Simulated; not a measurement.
# H_i (antibonding, by N) in GaN (F-43m): charge-transition levels and formation energies

Wanted: the transition levels of a hydrogen interstitial in GaN (F-43m), from a cell of 54 host atoms with 1 H put in.

Program: an electronic-structure code. Level of theory: place-levels on r2SCAN runs: charge-transition levels and formation energies with image-charge correction and potential alignment at the atomic sites; PAW set soft_1. Results are calculated unless marked as measured.

### Step 1. Set-up

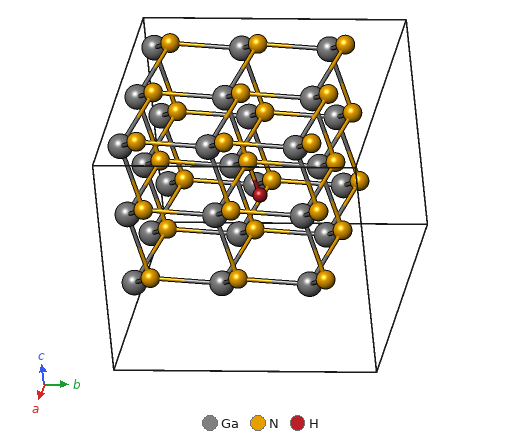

The starting structure, seen slightly off an axis (gallium grey, nitrogen orange, hydrogen red).

The cell holds 55 atoms: 27 Ga, 27 N and 1 H. Its edges and angles: a = 9.828 Å, b = 9.828 Å, c = 9.828 Å, α = 60.0°, β = 60.0°, γ = 60.0°. It derives from GaN (space group F-43m). Nearest the centre at fractional (0.461, 0.461, 0.285): H55 at 0.00 Å, N28 at 1.06 Å, Ga27 at 1.93 Å, Ga33 at 1.93 Å, Ga45 at 1.93 Å, N26 at 2.49 Å, N32 at 2.49 Å, N44 at 2.49 Å.

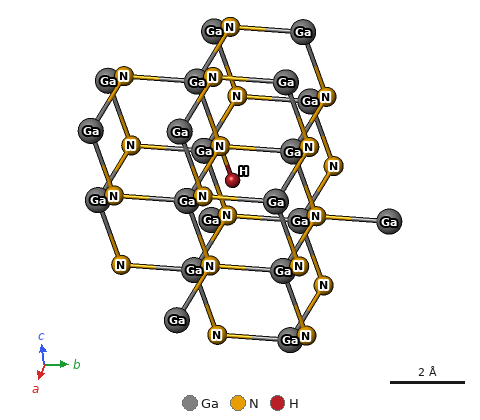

The atoms within 5 Å of the centre.

As a file:

```xyz
55
Lattice="0.0000 6.9497 6.9497 6.9497 0.0000 6.9497 6.9497 6.9497 0.0000" Properties=species:S:1:pos:R:3 pbc="T T T"
Ga    0.0000    0.0000    0.0000
N     1.1583    1.1583    1.1583
Ga    2.3166    2.3166    0.0000
N     3.4749    3.4749    1.1583
Ga    4.6331    4.6331    0.0000
N     5.7914    5.7914    1.1583
Ga    2.3166    0.0000    2.3166
N     3.4749    1.1583    3.4749
Ga    4.6331    2.3166    2.3166
N     5.7914    3.4749    3.4749
Ga    6.9497    4.6331    2.3166
N     8.1080    5.7914    3.4749
Ga    4.6331    0.0000    4.6331
N     5.7914    1.1583    5.7914
Ga    6.9497    2.3166    4.6331
N     8.1080    3.4749    5.7914
Ga    9.2663    4.6331    4.6331
N    10.4246    5.7914    5.7914
Ga    0.0000    2.3166    2.3166
N     1.1583    3.4749    3.4749
Ga    2.3166    4.6331    2.3166
N     3.4749    5.7914    3.4749
Ga    4.6331    6.9497    2.3166
N     5.7914    8.1080    3.4749
Ga    2.3166    2.3166    4.6331
N     3.4749    3.4749    5.7914
Ga    4.6331    4.6331    4.6331
N     5.7914    5.7914    5.7914
Ga    6.9497    6.9497    4.6331
N     8.1080    8.1080    5.7914
Ga    4.6331    2.3166    6.9497
N     5.7914    3.4749    8.1080
Ga    6.9497    4.6331    6.9497
N     8.1080    5.7914    8.1080
Ga    9.2663    6.9497    6.9497
N    10.4246    8.1080    8.1080
Ga    0.0000    4.6331    4.6331
N     1.1583    5.7914    5.7914
Ga    2.3166    6.9497    4.6331
N     3.4749    8.1080    5.7914
Ga    4.6331    9.2663    4.6331
N     5.7914   10.4246    5.7914
Ga    2.3166    4.6331    6.9497
N     3.4749    5.7914    8.1080
Ga    4.6331    6.9497    6.9497
N     5.7914    8.1080    8.1080
Ga    6.9497    9.2663    6.9497
N     8.1080   10.4246    8.1080
Ga    4.6331    4.6331    9.2663
N     5.7914    5.7914   10.4246
Ga    6.9497    6.9497    9.2663
N     8.1080    8.1080   10.4246
Ga    9.2663    9.2663    9.2663
N    10.4246   10.4246   10.4246
H     5.1792    5.1792    6.4037
```

The host's dielectric constants go in as inputs: 6.00 for the electrons alone, 10.56 with the ions, computed on the host (DFPT, PBEsol, on the r2SCAN cell), and a cell off the functional's own equilibrium shifts the ionic part.

The relaxed host is scaled by +3.0 % along all axes; the dielectric constants are those of the unstrained host.

The cell's shortest repeat is 9.8 Å.

### Step 2. What was run first

A transition level is the Fermi level at which two charge states cost the same, so each charge needs its own total energy, at its own relaxed structure.

Random displacements of about 0.05 Å break the site symmetry at the start, so that the relaxation can reach a distorted minimum if there is one. Forces are taken on a 2×2×2 shifted mesh. The cell holds 1 electron more than the neutral one, with a uniform background that keeps it neutral on the whole.

The sampling was tested on the host first: at the k-points planned (1x1x1 shifted 0.25 0.25 0.25) its energy lies 0.065 eV an atom from the dense-mesh value, so the final energies take a denser sampling.

One state's input; the others differ in charge, spin, start and seed, and in occupations where the table says so.

qm1.relax/input.yaml reads:

```yaml
crystal:
  lattice:
    - [0.0, 2.31656985, 2.31656985]
    - [2.31656985, 0.0, 2.31656985]
    - [2.31656985, 2.31656985, 0.0]
  atoms:
    - { symbol: Ga, position: [0.0, 0.0, 0.0] }
    - { symbol: "N", position: [0.25, 0.25, 0.25] }
  supercell: [3, 3, 3]
  defects:
    - { interstitial: { symbol: H, position: [0.460716, 0.460716, 0.284518] } }
total_charge: -1
basis:
  ecutwfc: 500
  xc_grid: 2
hamiltonian:
  xc: r2scan
  pseudopotentials: { kind: paw, paw: { folder: soft_1 } }
kpoints:
  mp_grid: { grid: [2, 2, 2], shift: [0.5, 0.5, 0.5] }
scf:
  occupations: { method: fixed }
  max_iter: 100
output:
  forces: true
  charged_corrections: { epsilon: 6.0, static_epsilon: 10.56 }
relax:
  f_tol: 0.02
  max_steps: 80
  random_displacement: { amplitude: 0.05, seed: 8499 }
checkpoint:
  write: "../qm1.relax.run"
  compress: false
  write_wavefunctions: true
  write_every: 100000
```

Started as:

```
dft run input.yaml --threads 4 --pin off --max-ram 7536MiB --backend cpu --events-out ev --progress --plain --runs-dir out
```

The run of this state that the levels use, under r2SCAN:

qm1.point/input.yaml reads:

```yaml
crystal:
  checkpoint: "../qm1.relax.run"
  host: checkpoint
total_charge: -1
basis:
  ecutwfc: 500
  xc_grid: 2
hamiltonian:
  xc: r2scan
  pseudopotentials: { kind: paw, paw: { folder: soft_1 } }
kpoints:
  mp_grid: { grid: [2, 2, 2], shift: [0.5, 0.5, 0.5] }
scf:
  occupations: { method: fixed }
  max_iter: 100
output:
  forces: true
  eigenvalues: true
  charged_corrections:
    epsilon: 6.0
    static_epsilon: 10.56
    defect_position: [0.460716, 0.460716, 0.284518]
  eigenstates: { localisation: true }
  populations: true
  band_densities: [{ bands: [v1, v1] }, { bands: [c1, c1] }]
  write_density: true
  write_potential: true
  volumetric_format: npy
  elf: true
checkpoint:
  read: "../qm1.relax.run"
  write: "../qm1.point.run"
  compress: false
  write_wavefunctions: false
  write_every: 100000
```

Relaxations under r2SCAN at a 2×2×2 shifted mesh; times on 4 threads of Arm Neoverse V1, shared host:

| charge | moment (μB) | occupations | outcome | steps | largest displacement against the far atoms (Å) | time |
| --- | --- | --- | --- | --- | --- | --- |
| −1 | 0 | fixed | converged | 15 | 0.76 | 15 min |
| 0 | 1 | fixed | converged | 17 | 0.59 | 42 min |
| +1 | 0 | fixed | converged | 9 | 0.31 | 8.9 min |
| −1 | 2 | fixed | converged | 10 | 0.67 | 25 min |

Single points under r2SCAN at a 2×2×2 shifted mesh; times on 4 threads of Arm Neoverse V1, shared host:

| charge | moment (μB) | occupations | outcome | time |
| --- | --- | --- | --- | --- |
| −1 | 0 | fixed | converged | 66 s |
| 0 | 1 | fixed | converged | 2.2 min |
| +1 | 0 | fixed | converged | 64 s |
| −1 | 2 | fixed | converged | 2.4 min |

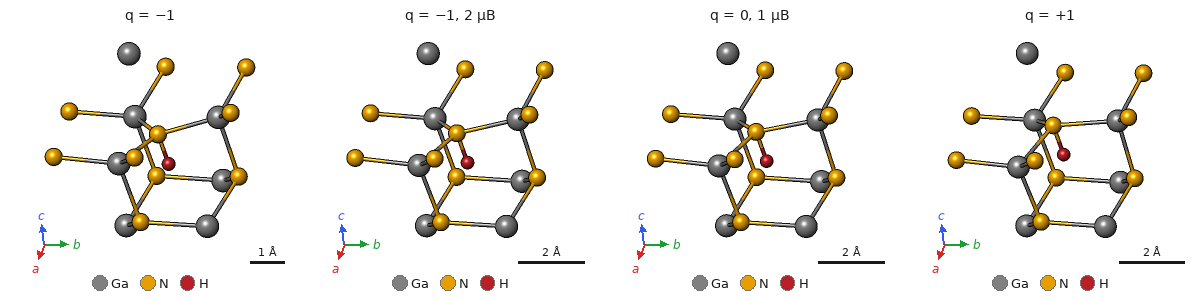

The structures near the centre after relaxation with r2SCAN, by charge. Bonds to atoms that aren't drawn are left out.

Distances (Å) from H55 to the nearest atoms after relaxation with r2SCAN:

| charge | moment (μB) | 1. | 2. | 3. | 4. | 5. | 6. |
| --- | --- | --- | --- | --- | --- | --- | --- |
| −1 | 0 | N 1.02 | N 2.14 | N 2.15 | N 2.15 | Ga 2.24 | Ga 2.24 |
| −1 | 2 | N 1.02 | N 2.18 | N 2.18 | N 2.18 | Ga 2.21 | Ga 2.21 |
| 0 | 1 | N 1.02 | Ga 2.19 | Ga 2.19 | Ga 2.19 | N 2.20 | N 2.21 |
| +1 | 0 | N 1.03 | Ga 2.12 | Ga 2.12 | Ga 2.13 | N 2.33 | N 2.33 |

### Step 3. place-levels, r2SCAN

A charged cell interacts with its images and the background, and its potential has another zero than the host's. place-levels removes the first by a point-charge model, screened by the static dielectric constant since the ions have relaxed around the charge, and the second by comparing potentials at atoms far from the defect.

The host is a run of the defect-free crystal in the same cutoffs, grids and k-points, so that basis and sampling errors cancel in part in the differences. The host is run in a cell of 2 atoms on a matching mesh. Its band edges are searched through the zone by a band path, so the gap is smaller than, or equal to, that on the mesh. Chemical potentials are energies per atom of H (H2 molecule), run with the same functional and cutoff.

levels.point.yaml reads:

```yaml
host:
  run: host.point.run
states: [qm1.point.run, q0_M1.point.run, qp1.point.run, qm1_M2.point.run]
geometry_from:
  qm1.point.run: qm1.relax.run
  q0_M1.point.run: q0_M1.relax.run
  qp1.point.run: qp1.relax.run
  qm1_M2.point.run: qm1_M2.relax.run
  host.point.run: host.relax.run
chemical_potentials:
  H:
    energy: -15.945394
    dataset: "<sha256 of the dataset>"
epsilon: 6.0
static_epsilon: 10.56
vertical:
  - { from: qm1.point.run, to: qm1.point_neutral.run }
  - { from: qp1.point.run, to: qp1.point_neutral.run }
  - { from: qm1_M2.point.run, to: qm1_M2.point_neutral.run }
```

Started as:

```
dft place-levels levels.point.yaml -- --threads 4 --pin off --max-ram 7536MiB
```

Numbers of over 12 decimals in the logs are rounded to 6 here.

Log:

```text
[... repeated set-up lines and file paths are left out, and long positions are rounded to six places ...]
(+1/0) 1.997 eV above the valence edge (+2.726 eV without the band-filling correction), in the conduction band; not on the lower envelope
(0/-1) 1.861 eV above the valence edge (+3.079 eV without the band-filling correction), in the conduction band; not on the lower envelope
(+1/-1) 1.929 eV above the valence edge (+2.903 eV without the band-filling correction), in the conduction band: charges between them are lowest nowhere
formation energy of charge +1: -0.333 eV with the Fermi level at the valence edge
formation energy of charge 0: +1.664 eV with the Fermi level at the valence edge
formation energy of charge -1: +3.525 eV with the Fermi level at the valence edge
vertical -1 to 0: no energy, since no alignment is typed
  the change from vertical[0].from (qm1.point.run) to vertical[0].to (qm1.point_neutral.run): by its potential at epsilon 6 it stands at 0.373 0.373 0.622, with an rms radius of about 2.9 Å (1.6 1.6 1.8 Å across the planes of the cell's vectors); [...]
vertical +1 to 0: no energy, since no alignment is typed
  the change from vertical[1].from (qp1.point.run) to vertical[1].to (qp1.point_neutral.run): by its potential at epsilon 6 it stands at 0.347 0.347 0.745, with an rms radius of about 4.8 Å (2.7 2.7 2.8 Å across the planes of the cell's vectors); [...]
vertical -1 to 0: no energy, since no alignment is typed
  the change from vertical[2].from (qm1_M2.point.run) to vertical[2].to (qm1_M2.point_neutral.run): by its potential at epsilon 6 it stands at 0.366 0.366 0.476, with an rms radius of about 5.2 Å (3.0 3.0 2.9 Å across the planes of the cell's vectors); [...]
  edges by r2scan, gap 1.574 eV; the host is sampled to repeats of 19.66 Å
  the defect's cells are sampled to repeats of 19.66 Å, like sampling
  charge +1: -112783.8409 eV with its correction of +0.244 eV, at epsilon 10.56, aligned at sites: +0.0189 eV, mean over 16 atomic sites at or beyond 4.91 Å from the defect at [0.4607, 0.4607, 0.2845], with +0.000000 for the charge's moments and without [...]
  charge 0: +0.000 eV for its dipole among its images, +0.000 omitted
  charge -1: -112761.7128 eV with its correction of +0.154 eV, at epsilon 10.56, aligned at sites: +0.0710 eV, mean over 16 atomic sites at or beyond 4.91 Å from the defect at [0.4607, 0.4607, 0.2845], with +0.000000 for the charge's moments and without [...]
  charge -1: states[3] (qm1_M2.point.run) stands 0.309 eV higher, with a moment of 2.00 μB against 0.00
  of states[2] (qp1.point.run): it parts from the run at its places by a charge that spreads by about 2.8 Å along one vector (1.4 Å or more is wide), by its potential at epsilon 6, taken for that of held ions (one typed too small widens it), where the cell [...]
  of states[1] (q0_M1.point.run): a band-filling correction moves a carrier to the host's band edge, which changes its energy by -0.730 eV; stability_check_not_made
  of states[0] (qm1.point.run): it parts from the run at its places by a charge that spreads by about 1.8 Å along one vector (1.4 Å or more is wide), by its potential at epsilon 6, taken for that of held ions (one typed too small widens it), where the cell [...]
  of states[3] (qm1_M2.point.run): it parts from the run at its places by a charge that spreads by about 3 Å along one vector (1.4 Å or more is wide), by its potential at epsilon 6, taken for that of held ions (one typed too small widens it), where the cell [...]
  of vertical[0].from (qm1.point.run): it parts from the run at its places by a charge that spreads by about 1.8 Å along one vector (1.4 Å or more is wide), by its potential at epsilon 6, taken for that of held ions (one typed too small widens it), where the [...]
  of vertical[0].to (qm1.point_neutral.run): stability_check_not_made
  of vertical[1].from (qp1.point.run): it parts from the run at its places by a charge that spreads by about 2.8 Å along one vector (1.4 Å or more is wide), by its potential at epsilon 6, taken for that of held ions (one typed too small widens it), where the [...]
  of vertical[1].to (qp1.point_neutral.run): stability_check_not_made
  of vertical[2].from (qm1_M2.point.run): its moments are held at its close (magnetization.spin_locking), by a field of 0.224 eV a Bohr magneton, and its energy and levels are of the state that this holds: a run that lets them go can end lower; [...]
  of vertical[2].to (qm1_M2.point_neutral.run): stability_check_not_made
```

It took 0.45 s on 4 threads of Arm Neoverse V1, shared host.

Levels between the charges placed, in eV above the valence top:

|  | gap (eV) | (+1/0) | (0/−1) |
| --- | --- | --- | --- |
| r2SCAN | 1.57 | 2.00 | 1.86 |

Corrections by state:

| charge | moment (μB) | image terms and alignment (eV) | band filling (eV) | ε used | over the lowest of its charge, as the program ranks them, band filling apart (eV) |
| --- | --- | --- | --- | --- | --- |
| +1 | 0.0 | 0.244 | - | 10.56 | 0.000 |
| 0 | 1.0 | 0.000 | -0.730 | - | 0.000 |
| −1 | 0.0 | 0.154 | -1.947 | 10.56 | 0.000 |
| −1 | 2.0 | 0.111 | - | 10.56 | 0.309 |

The charged structures listed were also run neutral, and place-levels reads from each pair, by the potential or the spins, how wide the charge is by which they differ; that can be the carrier of either run.

| charge | rms radius (Å) | spread where it is widest against the cell (Å) | wide from (Å) | reading |
| --- | --- | --- | --- | --- |
| +1 | 4.8 | 2.83 | 1.39 | wide |
| −1 | 2.9 | 1.80 | 1.39 | wide |

The neutral runs of these pairs need not share the spin of the lowest neutral state, and very wide values only mean spread over the cell.

From the program's caveats on the states, each cut to its opening words:

- charge +1: it parts from the run at its places by a charge that spreads by about 2.8 Å along one vector (1.4 Å or more is wide), by its potential at epsilon 6, taken for [...]
- charge 0 (1 μB): a band-filling correction moves a carrier to the host's band edge, which changes its energy by -0.730 eV
- charge 0 (1 μB), −1 (2 μB): flagged: stability check not made
- charge −1: it parts from the run at its places by a charge that spreads by about 1.8 Å along one vector (1.4 Å or more is wide), by its potential at epsilon 6, taken for [...]
- charge −1: a band-filling correction moves a carrier to the host's band edge, which changes its energy by -1.947 eV
- charge −1 (2 μB): it parts from the run at its places by a charge that spreads by about 3 Å along one vector (1.4 Å or more is wide), by its potential at epsilon 6, taken for [...]
- charge −1 (2 μB): its moments are held at its close (magnetization.spin_locking), by a field of 0.224 eV a Bohr magneton, and its energy and levels are of the state that this [...]

The host's formation energy from the elements is -0.595 eV per atom at this strain; it sets how far the chemical potentials can move.

Limit set by the element alone; other compounds of these elements are not counted. Chemical potentials from the elements' reference states: Ga 0.00 eV, N -1.19 eV, H 0.00 eV. Formation energies (Ga-rich), with the Fermi level at the valence top and at the conduction bottom (gap 1.57 eV):

| charge | at valence top (eV) | at conduction bottom (eV) | correction included (eV) |
| --- | --- | --- | --- |
| +1 | -0.33 | 1.24 | 0.24 |
| 0 | 1.66 | 1.66 | -0.73 |
| −1 | 3.53 | 1.95 | -1.79 |

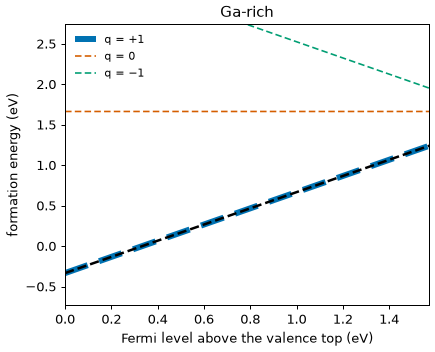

Formation energy against Fermi level; the thick line follows the lowest charge state.

Limit set by the element alone; other compounds of these elements are not counted. Chemical potentials from the elements' reference states: N 0.00 eV, Ga -1.19 eV, H 0.00 eV. Formation energies (N-rich), with the Fermi level at the valence top and at the conduction bottom (gap 1.57 eV):

| charge | at valence top (eV) | at conduction bottom (eV) | correction included (eV) |
| --- | --- | --- | --- |
| +1 | -0.33 | 1.24 | 0.24 |
| 0 | 1.66 | 1.66 | -0.73 |
| −1 | 3.53 | 1.95 | -1.79 |

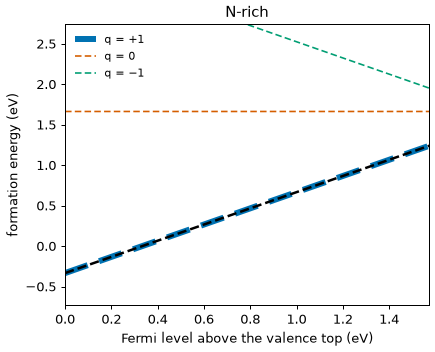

Formation energy against Fermi level; the thick line follows the lowest charge state.

The charge transition levels (eV, zero at the valence-band top of the host):

|  | conduction bottom | valence top |
| --- | --- | --- |
| H_i (antibonding, by N) | 1.57 | 0.00 |

|  | level | energy (eV) |
| --- | --- | --- |
| H_i (antibonding, by N) | (+1/−1) | 1.93 |

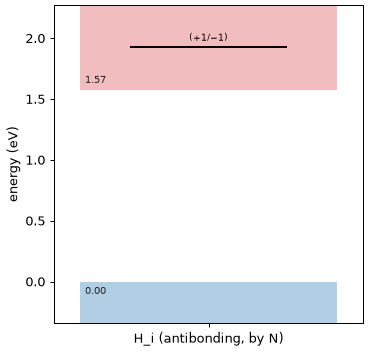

Charge transition levels. Shaded: valence and conduction bands.

### Step 4. Summary of results

| Property | Result |
| --- | --- |
| gap of the host | 1.57 eV (r2SCAN) |
| level (plus 1/0) | 2.00 eV above the valence top, past the conduction bottom, not a change between lowest states (2.73 eV above the valence top without the band-filling term) |
| level (0/minus 1) | 1.86 eV above the valence top, past the conduction bottom, not a change between lowest states (3.08 eV above the valence top without the band-filling term) |
| lowest of the charges placed, just above the valence top (0.02 eV) | +1 |
| lowest of the charges placed, just below the conduction bottom (0.02 eV) | +1 |
| lowest formation energy at mid-gap of the charges run, Ga-rich | 0.45 eV |
| lowest formation energy at mid-gap of the charges run, N-rich | 0.45 eV |

What this shows: Of the charges placed (−1, 0 and +1), +1 is the lowest from 0.02 eV above the valence top to 0.02 eV below the conduction bottom, a gap of 1.57 eV. Charges above +1 were not placed, so these runs say nothing of levels that involve them. States placed: +1 at 0 μB; 0 at 1 μB; −1 at 0 μB and 2 μB. Other spin states or structures, where not listed, weren't placed. The program finds carriers beyond a band edge of the host and adds a band-filling term at charge −1 (-1.95 eV) and 0 (-0.73 eV); steps to such a charge show no bound level, and a defect level inside a band would be read the same way. H is taken at its element; compounds, which aren't counted here, bound the chemical potentials and would shift these formation energies. What this leaves open: r2SCAN makes the gap too small and tends to spread out bound carriers; where a gas molecule sets a chemical potential or the host's formation energy, its binding is uncorrected.

[Logs are printed without paths, hosts, clocks, repeated set-up lines and the standing remarks that a program may print on its own settings, such as how far it seeks lower states.]

[Hosts, paths, dates, database ids (printed as entryN), source tags and the programs' standing remarks are cut or masked in the printed files.]

[Where a table of states has a column of steps, it counts the stored structures, which are thinned; the runs took as many ionic steps or more.]

[A defect's name tells the site on which it was built; relaxed atoms can leave that site.]

[For some hosts the program warned that the k-mesh of the response run may be too coarse for force constants and the static dielectric constant; such warnings are not shown here.]
